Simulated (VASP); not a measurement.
# AlN: density of states

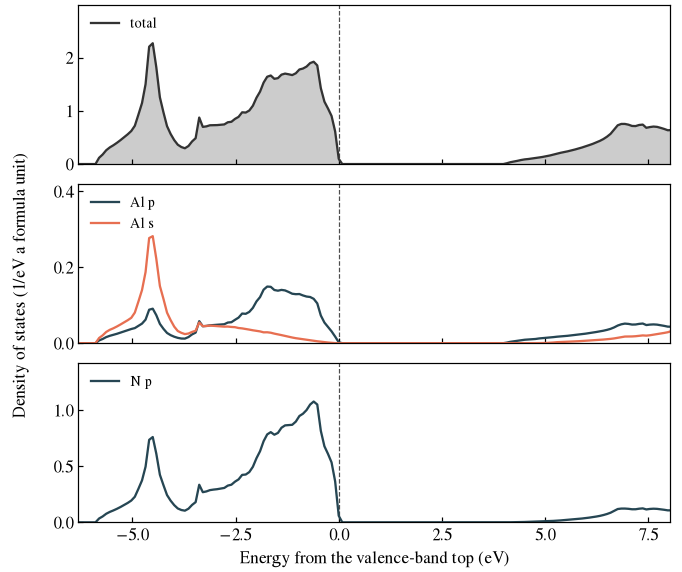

AlN, cubic, space group F4̄3m (No. 216), a = 4.361 Å. Calculated in VASP with the SCAN functional (13 × 13 × 13 k-points). The cell was relaxed with SCAN. Zero is the top of the valence band.

Between 0 and 4.02 eV the mesh has no states: that is the gap. A run along a band path gives 3.93 eV. The filled states reach without a break from zero down to about −5.8 eV and hold 6 electrons a formula unit; taken together they are mainly N p (about 45 %). The run's other 2 electrons a formula unit lie deeper. SCAN as a rule gives too small a gap, so the measured one is probably larger. The curves by orbital and the shares of the total count only what lies inside spheres round the atoms; the rest lies between them. This is not the usual form of AlN, which has the space group P6₃mc.

The run (VASP, SCF and DOS, SCAN, AlN, 2 atoms, k-mesh 13×13×13, cutoff 520 eV) took 16 s on 2 MPI ranks of Intel Xeon 6975P-C (Granite Rapids), shared host.
